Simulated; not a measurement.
# How the atoms sit in TiBr₄

TiBr₄ in the cubic space group Pa3̄, a = 11.488 Å. This is the relaxed structure, by r²SCAN.

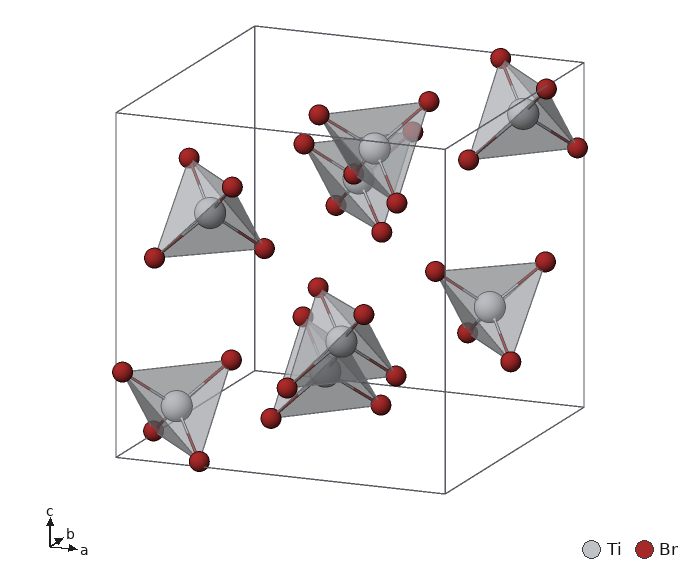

The Ti atoms sit inside the shaded polyhedra. The frame is the conventional cell.

Around each Ti lie four Br, at the corners of a regular tetrahedron, 2.32–2.33 Å away. No two TiBr₄ tetrahedra have an atom in common. Each Br is bound to one Ti. The bonds drawn end within small groups of atoms, which aren't bound to one another.

The conventional cell holds 8 formula units in 1516.0 Å³, which makes a density of 3.22 g/cm³. Whether TiBr₄ takes this structure at room conditions isn't tested here.

Run time: 4.7 min on 4 threads of Arm Neoverse V1, shared host (cell relaxation, r2SCAN, TiBr4, 40 atoms, k-mesh 3×3×3, cutoff 500 eV).
